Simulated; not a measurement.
# ε₂ of Li₂HfF₆ by r²SCAN, LDA and PBE

Li₂HfF₆ in the trigonal space group P3̄1m, with a = 4.975 Å and c = 4.645 Å. The same cell was run with r²SCAN, LDA and PBE on 6 × 6 × 5 k-points, from independent transitions between the bands. The plot shows ε₂ for a field along the optic axis.

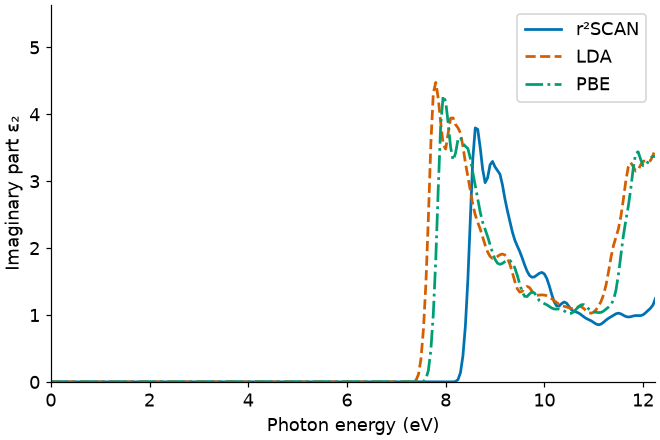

| functional | smallest vertical gap (eV) | ε∞, field along the optic axis |
| --- | --- | --- |
| r²SCAN | 8.38 | 2.35 |
| LDA | 7.54 | 2.57 |
| PBE | 7.72 | 2.50 |

r²SCAN opens the widest vertical gap, 8.38 eV, 0.84 eV more than LDA, and has the lowest ε∞. Small bumps can be left over from the k-mesh. No excitons are included, and in a crystal with so wide a gap they dominate the measured onset. Local fields are left out. All of these functionals as a rule give too small a gap. Spin–orbit coupling, sizeable for Hf, isn't included.

Values given without a source come from calculations.

Run times and hardware (SCF and optical response, Li2HfF6, 9 atoms, k-mesh 5×5×5, dense mesh 6×6×5), all on 4 threads of AMD EPYC 7R13 (Zen 3), shared host:

| level | cutoff | wall time |
| --- | --- | --- |
| PBE | 420 eV | 36 s |
| LDA | 420 eV | 36 s |
| r2SCAN | 500 eV | 50 s |
